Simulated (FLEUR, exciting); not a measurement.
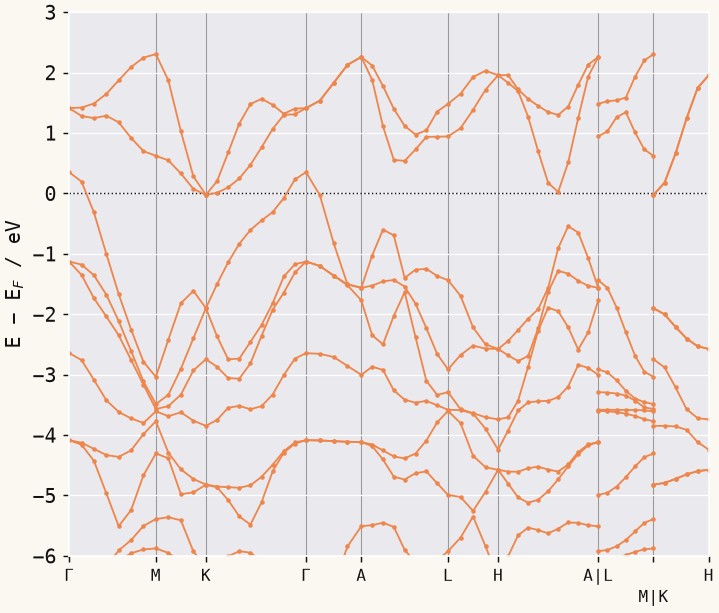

Band structure. Energies are counted from the Fermi level.

Q: Which of these calculations gave it?
A. zincblende CdSe, space group F-43m, 2 atoms in the primitive cell, volume scaled by a factor 0.8; PW91
B. fcc Al, space group Fm-3m (No. 225), 1 atom in the primitive cell; RPBE
C. CdI2-type PtSe₂, space group P-3m1 (No. 164), 3 atoms in the cell; PBE

A: C. A metal: bands cross the Fermi level along this path. At M the nearest levels lie 3.04 eV below and 0.62 eV above the Fermi level. A hexagonal (primitive) lattice: the path Γ–M–K–Γ–A–L–H–A|L–M|K–H runs through the special points of its Brillouin zone.

Level of theory: PBE, all-electron, no spin polarisation, no spin-orbit coupling, 8×8×5 k mesh, Fermi-Dirac smearing of 0.05 eV; code FLEUR.

Spin-orbit coupling is left out, which matters for Pt and Se. The bands overlap only a little at an even electron count, and semilocal functionals can close small gaps, so the real material need not be a metal. Bands are joined in order of energy, so crossings between the computed points show as narrow gaps.

Run times: wall time, on one thread of Arm Neoverse V1 or Arm Neoverse V2: PBE band structure in FLEUR (3 atoms), 61 s. The times give a sense of scale. The hosts were shared, so the times are rough.
